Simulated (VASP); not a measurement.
# InSe: cell size against the level of theory

Aim: relax InSe at several levels and hold each cell against experiment. The levels: PBEsol, LDA, PBE and r2SCAN. The start is a cell from a database of measured crystal structures.

Program: VASP 6.6.1. Level of theory: PBEsol; plane waves and PAW (In_d, Se), in the first sound run; inputs show where later runs differ. Results are calculated unless marked as measured.

## Step 1: Set-up

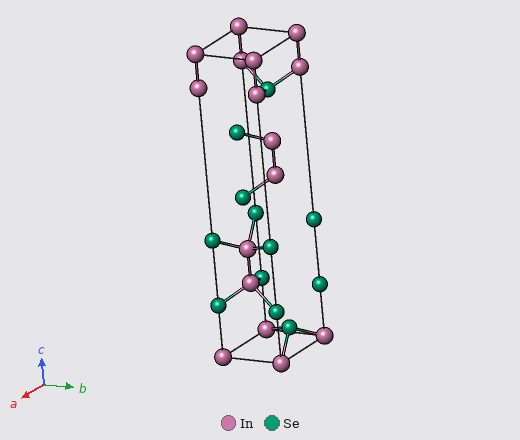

Start, viewed from a free direction; indium pink, selenium teal. This picture shows the conventional cell, with its axes. Bonds to atoms that aren't drawn are left out. Some periodic images of atoms are drawn too.

## Step 2: Relaxation with PBEsol

The start need not lie at this functional's minimum. ISIF = 3 frees volume, shape and positions, and EDIFFG sets the threshold on forces and stress at which the search stops. PBEsol restores the gradient expansion of exchange and is tuned for the cells of solids.

File INCAR:

```
SYSTEM = InSe
PREC = Accurate
ENCUT = 520
EDIFF = 1E-06
NELM = 100
ISMEAR = -1
SIGMA = 0.05
LREAL = .FALSE.
ALGO = Normal
GGA = PS
NBANDS = 25
LORBIT = 11
LWAVE = .FALSE.
LCHARG = .FALSE.
KPAR = 2
IBRION = 2
NSW = 60
ISIF = 3
EDIFFG = -0.01
```

File POSCAR:

```
InSe
1.0
    2.0000000000      1.1547005384      8.3166666667
   -2.0000000000      1.1547005384      8.3166666667
    0.0000000000     -2.3094010768      8.3166666667
In Se
2 2
Direct
    0.0000000000      0.0000000000      0.0000000000
    0.1122000000      0.1122000000      0.1122000000
    0.6155000000      0.6155000000      0.6155000000
    0.8300000000      0.8300000000      0.8300000000
```

File KPOINTS:

```
Automatic mesh
0
Gamma
7 7 7
0 0 0
```

Potentials, in the order of the species: In_d and Se (PBE family, release 64).

Command:

```bash
$ mpirun -np 2 vasp_std
```

Output:

```text
[banner, memory and clock lines left out]
running    2 mpi-ranks, on    1 nodes
 distrk:  each k-point on    1 cores,    2 groups
 distr:  one band on    1 cores,    1 groups

 POSCAR found type information on POSCAR InSe
 POSCAR found :  2 types and       4 ions
|                                                                             |
|               ----> ADVICE to this user running VASP <----                  |
|                                                                             |
|     You enforced a specific xc type in the INCAR file but a different       |
|     [... a line on the potential file left out ...]
|     I HOPE YOU KNOW WHAT YOU ARE DOING!                                     |
|                                                                             |

 LDA part: xc-table for (Slater+PW92), standard interpolation
 POSCAR, INCAR and KPOINTS ok, starting setup
 FFT: planning ... GRIDC
 FFT: planning ... GRID_SOFT
 FFT: planning ... GRID
 WAVECAR not read
 entering main loop
       N       E                     dE             d eps       ncg     rms          rms(c)
DAV:   1     0.332093239928E+03    0.33209E+03   -0.17446E+04  2201   0.167E+03
DAV:   2     0.226960844606E+02   -0.30940E+03   -0.30266E+03  2235   0.403E+02
DAV:   3    -0.144562639676E+02   -0.37152E+02   -0.36377E+02  2868   0.150E+02
DAV:   4    -0.159866622196E+02   -0.15304E+01   -0.15274E+01  2503   0.321E+01
DAV:   5    -0.160536057239E+02   -0.66944E-01   -0.66930E-01  3557   0.641E+00    0.654E+00
DAV:   6    -0.156233169679E+02    0.43029E+00   -0.93262E-01  2988   0.168E+01    0.394E+00
DAV:   7    -0.155924676793E+02    0.30849E-01   -0.34282E-01  3094   0.470E+00    0.111E+00
DAV:   8    -0.155888887467E+02    0.35789E-02   -0.30320E-02  3327   0.201E+00    0.570E-01
DAV:   9    -0.155889194246E+02   -0.30678E-04   -0.47498E-03  2623   0.496E-01    0.142E-01
DAV:  10    -0.155889336685E+02   -0.14244E-04   -0.31009E-04  3118   0.141E-01    0.698E-02
DAV:  11    -0.155889899116E+02   -0.56243E-04   -0.11799E-04  2670   0.106E-01    0.205E-02
DAV:  12    -0.155889855664E+02    0.43452E-05   -0.14831E-05  3478   0.491E-02    0.126E-02
DAV:  13    -0.155889873844E+02   -0.18180E-05   -0.34241E-06  1977   0.118E-02    0.646E-03
DAV:  14    -0.155889877638E+02   -0.37937E-06   -0.12900E-06  1783   0.163E-02
   1 F= -.15588988E+02 E0= -.15588975E+02  d E =-.155890E+02
 curvature:   0.00 expect dE= 0.000E+00 dE for cont linesearch  0.000E+00
 trial: gam= 0.00000 g(F)=  0.291E-02 g(S)=  0.334E-02 ort = 0.000E+00 (trialstep = 0.100E+01)
 search vector abs. value=  0.625E-02
 bond charge predicted
       N       E                     dE             d eps       ncg     rms          rms(c)
DAV:   1    -0.156148220555E+02   -0.25835E-01   -0.15499E+00  3410   0.145E+01    0.112E+00
DAV:   2    -0.155951943959E+02    0.19628E-01   -0.73070E-02  3004   0.406E+00    0.391E-01
DAV:   3    -0.155912192030E+02    0.39752E-02   -0.11395E-02  2796   0.167E+00    0.147E-01
DAV:   4    -0.155909505489E+02    0.26865E-03   -0.14076E-03  3233   0.339E-01    0.111E-01
DAV:   5    -0.155909274201E+02    0.23129E-04   -0.74759E-05  3141   0.724E-02    0.718E-02
DAV:   6    -0.155909068027E+02    0.20617E-04   -0.34469E-05  2921   0.989E-02    0.786E-03
DAV:   7    -0.155909072016E+02   -0.39888E-06   -0.76038E-06  2372   0.246E-02
   2 F= -.15590907E+02 E0= -.15590893E+02  d E =-.191944E-02
[... from here on, the cycles between the ionic steps are left out ...]
   3 F= -.15591240E+02 E0= -.15591226E+02  d E =-.225175E-02
   4 F= -.15591236E+02 E0= -.15591222E+02  d E =-.224852E-02
   5 F= -.15591240E+02 E0= -.15591226E+02  d E =-.225200E-02
   6 F= -.15591556E+02 E0= -.15591542E+02  d E =-.316175E-03
   7 F= -.15591604E+02 E0= -.15591590E+02  d E =-.364072E-03
   8 F= -.15591815E+02 E0= -.15591801E+02  d E =-.211302E-03
   9 F= -.15592150E+02 E0= -.15592135E+02  d E =-.546646E-03
  10 F= -.15592384E+02 E0= -.15592368E+02  d E =-.233137E-03
  11 F= -.15592492E+02 E0= -.15592478E+02  d E =-.341447E-03
  12 F= -.15592605E+02 E0= -.15592592E+02  d E =-.113457E-03
  13 F= -.15592862E+02 E0= -.15592850E+02  d E =-.370508E-03
  14 F= -.15593010E+02 E0= -.15593001E+02  d E =-.518508E-03
  15 F= -.15593129E+02 E0= -.15593119E+02  d E =-.118161E-03
  16 F= -.15593144E+02 E0= -.15593134E+02  d E =-.133069E-03
 curvature:  -1.10 expect dE=-0.594E-04 dE for cont linesearch -0.604E-07
 trial: gam= 0.07947 g(F)=  0.370E-04 g(S)=  0.171E-04 ort = 0.485E-05 (trialstep = 0.857E+00)
 search vector abs. value=  0.576E-04
 bond charge predicted
       N       E                     dE             d eps       ncg     rms          rms(c)
DAV:   1    -0.155932289306E+02   -0.84527E-04   -0.40915E-03  3278   0.533E-01    0.499E-02
DAV:   2    -0.155931846009E+02    0.44330E-04   -0.15457E-04  3272   0.161E-01    0.220E-02
DAV:   3    -0.155931705057E+02    0.14095E-04   -0.29018E-05  3052   0.611E-02    0.929E-03
DAV:   4    -0.155931695767E+02    0.92902E-06   -0.48199E-06  2379   0.187E-02
  17 F= -.15593170E+02 E0= -.15593160E+02  d E =-.260750E-04
 trial-energy change:   -0.000026  1 .order   -0.000031   -0.000047   -0.000015
 step:   1.2462(harm=  1.2462)  dis= 0.00097  next Energy=   -15.593177 (dE=-0.340E-04)
 reached required accuracy - stopping structural energy minimisation
```

Wall time 13 min (2 MPI ranks of Intel Xeon 6975P-C (Granite Rapids), shared host); peak memory 1.4 GiB.

Lines that name or quote the potential files are left out of all logs, and their timing lines are given in words.

Parts of OUTCAR (step 2):

```text
ion  position               nearest neighbor table
   1  0.000  0.000  0.000-   3 2.64   3 2.64   3 2.64   2 2.80
   2  0.112  0.112  0.112-   4 2.64   4 2.64   4 2.64   1 2.80
   3  0.615  0.615  0.615-   1 2.64   1 2.64   1 2.64
   4  0.830  0.830  0.830-   2 2.64   2 2.64   2 2.64

  LATTYP: Found a trigonal (rhomboedric) cell.
 ALAT       =     8.6313543421
 COS(alpha) =     0.8926178500

 Subroutine GETGRP returns: Found  6 space group operations
 (whereof  6 operations were pure point group operations)

The static configuration has the point symmetry C_3v.

 Found     44 irreducible k-points:

   k-points           NKPTS =     44   k-points in BZ     NKDIM =     44   number of bands    NBANDS=     25

   dimension x,y,z NGX =    64 NGY =   64 NGZ =   64
   dimension x,y,z NGXF=   128 NGYF=  128 NGZF=  128

   ENCUT  =  520.0 eV  38.22 Ry    6.18 a.u.  16.05 16.05 16.05*2*pi/ulx,y,z

   NELECT =      38.0000    total number of electrons

 k-points in reciprocal lattice and weights: Automatic mesh
   0.00000000  0.00000000  0.00000000       0.003
   0.14285714  0.00000000  0.00000000       0.017
   0.28571429  0.00000000  0.00000000       0.017
   0.42857143 -0.00000000  0.00000000       0.017
   0.14285714  0.14285714  0.00000000       0.017
   0.28571429  0.14285714  0.00000000       0.035
   0.42857143  0.14285714 -0.00000000       0.035
  -0.42857143  0.14285714  0.00000000       0.035
  -0.28571429  0.14285714 -0.00000000       0.035
[...]
0.42857143  0.42857143  0.42857143       0.006
  -0.42857143  0.42857143  0.42857143       0.017

 average (electrostatic) potential at core
       1 -97.0343       2 -97.0339       3 -54.0556       4 -54.0559

 E-fermi :   4.1624

 k-point     1 :       0.0000    0.0000    0.0000
  band No.  band energies     occupation
    ...
     15       2.3953      2.00000
     16       2.6657      2.00000
     17       2.6657      2.00000
     18       2.7571      2.00000
     19       2.7571      2.00000
     20       5.5914      0.00000
     21       5.9518      0.00000
     22       8.2489      0.00000
     23       8.2489      0.00000
     24       9.1609      0.00000
    ...

 k-point     2 :       0.1429    0.0000    0.0000
  band No.  band energies     occupation
    ...
     15       1.4670      2.00000
     16       2.2163      2.00000
     17       2.4167      2.00000
     18       2.5453      2.00000
     19       2.8514      2.00000
     20       5.9947      0.00000
     21       6.6740      0.00000
     22       7.5024      0.00000
     23       8.4329      0.00000
     24       8.6218      0.00000
    ...

 k-point     3 :       0.2857    0.0000    0.0000
  band No.  band energies     occupation
    ...
     15       0.2464      2.00000
     16       1.8999      2.00000
     17       1.9690      2.00000
     18       2.0992      2.00000
     19       2.8750      2.00000
     20       5.6334      0.00000
     21       6.0273      0.00000
     22       7.8086      0.00000
     23       8.1616      0.00000
     24       8.6355      0.00000
    ...

  Total        0.0256783      0.0256783      0.0004632     -0.0000000     -0.0000000     -0.0000000
  in kB        0.3514173      0.3514173      0.0063390     -0.0000000     -0.0000000     -0.0000000
  external PRESSURE =       0.2363912 kB  Pullay stress =       0.0000000 kB

  energy-cutoff  :      520.00
  volume of cell :      117.07
      direct lattice vectors                 reciprocal lattice vectors
     2.004991781  1.157582545  8.406926193     0.249377581  0.143978213  0.039649847
    -2.004991781  1.157582545  8.406926193    -0.249377581  0.143978213  0.039649847
     0.000000000 -2.315165089  8.406926193     0.000000000 -0.287956427  0.039649847

 POSITION                                       TOTAL-FORCE (eV/Angst)
 -----------------------------------------------------------------------------------
      0.00000      0.00000      0.02671        -0.000000     -0.000000     -0.005339
      0.00000      0.00000      2.80283         0.000000     -0.000000      0.005922
      0.00000      0.00000     15.56094         0.000000      0.000000      0.004159
      0.00000      0.00000     20.89593        -0.000000     -0.000000     -0.004742
 -----------------------------------------------------------------------------------
    total drift:                               -0.000000     -0.000000      0.000310

  FREE ENERGIE OF THE ION-ELECTRON SYSTEM (eV)
  ---------------------------------------------------
  free  energy   TOTEN  =       -15.5931695767 eV

  energy  without entropy=      -15.5931496747  energy(sigma->0) =      -15.59315963

 reached required accuracy - stopping structural energy minimisation

 total charge
# of ion       s       p       d       tot
------------------------------------------
    1        0.859   0.674   9.885  11.418
    2        0.859   0.675   9.885  11.419
    3        1.475   2.321   0.023   3.820
    4        1.475   2.322   0.023   3.820
--------------------------------------------------
tot          4.668   5.992  19.816  30.476

[... 3 further parts left out ...]
```

The gap is read on the k-mesh alone, so it is an upper bound where the band edges lie off the mesh. The bonds form layers, held to each other by dispersion, which PBEsol lacks, so the spacing between them is unreliable. The PAW data sets were made with PBE, which is usual practice but a small mismatch for other functionals. The run keeps the 6 symmetry operations of its start, so it cannot find a distortion of lower symmetry.

The steps of the relaxation:

```csv
step,energy less that of the first step (eV),largest force (eV/Å),pressure (GPa),volume (Å³)
1,0.0000,0.1715,0.32,115.24
2,-0.0019,0.0884,-0.22,116.19
3,-0.0023,0.0568,-0.10,115.93
4,-0.0022,0.0531,-0.06,115.90
5,-0.0023,0.0546,-0.06,115.91
6,-0.0026,0.0375,0.02,115.78
7,-0.0026,0.0272,0.08,115.71
8,-0.0028,0.0246,0.05,115.89
9,-0.0032,0.0152,-0.04,116.44
10,-0.0034,0.0288,0.00,116.46
11,-0.0035,0.0601,0.06,116.48
12,-0.0036,0.0574,0.06,116.54
13,-0.0039,0.0466,0.02,116.73
14,-0.0040,0.0268,-0.02,117.09
15,-0.0041,0.0143,-0.02,117.10
16,-0.0042,0.0146,-0.01,117.10
17,-0.0042,0.0059,0.02,117.07
```

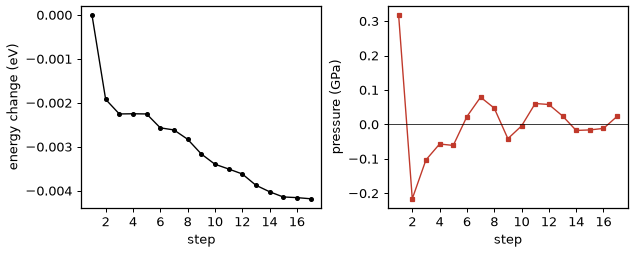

Energy and pressure along the relaxation.

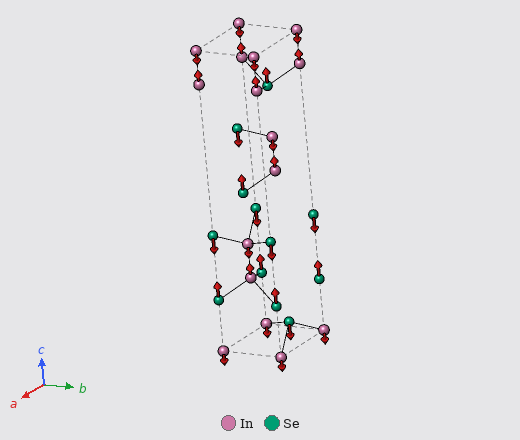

Displacements in the relaxation, exaggerated, measured against the changing cell; the longest in the cell stands for 0.04 Å. Bonds to atoms that aren't drawn are left out. Some periodic images of atoms are drawn too.

```csv
"conventional cell, symmetrised",before,after,change
a (Å),4.000,4.010,+0.2 %
b (Å),4.000,4.010,+0.2 %
c (Å),24.950,25.221,+1.1 %
volume (Å³/atom),28.81,29.27,+1.6 %
```

The atoms that moved most (Å, as changes of fractional coordinates times the final cell):

```csv
atom,dx,dy,dz,length
Se3,0.000,0.000,0.038,0.038
Se4,0.000,0.000,-0.037,0.037
In2,0.000,0.000,-0.027,0.027
In1,0.000,0.000,0.027,0.027
```

Final coordinates:

```xyz
4
Lattice="2.0050 1.1576 8.4069 -2.0050 1.1576 8.4069 0.0000 -2.3152 8.4069" Properties=species:S:1:pos:R:3 pbc="T T T"
In    0.0000    0.0000    0.0267
In    0.0000    0.0000    2.8028
Se    0.0000    0.0000   15.5609
Se    0.0000    0.0000   20.8959
```

Numbers from this step:

- electrons: 38
- bands: 25
- irreducible k-points: 44
- symmetry operations: 6
- free energy (TOTEN): -15.59 eV
- Fermi energy: 4.162 eV
- pressure: 0.02364 GPa
- metallic: no
- valence top at k: -0.4286, 0.4286, 0.4286
- conduction bottom at k: 0.4286, 0.4286, 0.4286
- least direct gap at k: 0.4286, 0.4286, 0.4286
- SCF cycles over all ionic steps: 100
- gap on the k-mesh: 0.6883 eV
- least direct gap on the k-mesh: 0.7026 eV

It ends with a largest force of 0.006 eV/Å and a pressure of 0.02 GPa. The volume lies +1.6 % from that of the database's start. The conventional cell has a = 4.010 and c = 25.221 Å.

(Part 1 of 2 ends here.)

[Lines on the potential files, build, host, timing and source positions are cut from VASP's logs without a mark.]

[Logs are printed without paths, hosts, clocks, repeated set-up lines and the standing remarks that a program may print on its own settings, such as how far it seeks lower states.]

[Hosts, paths, dates, database ids (printed as entryN), source tags and the programs' standing remarks are cut or masked in the printed files.]

[A measured line is paired with the nearest computed mode of its activity, which favours agreement.]

[In band tables of VASP the shares of atoms and orbitals are scaled to a sum of 1 inside the atoms' spheres.]
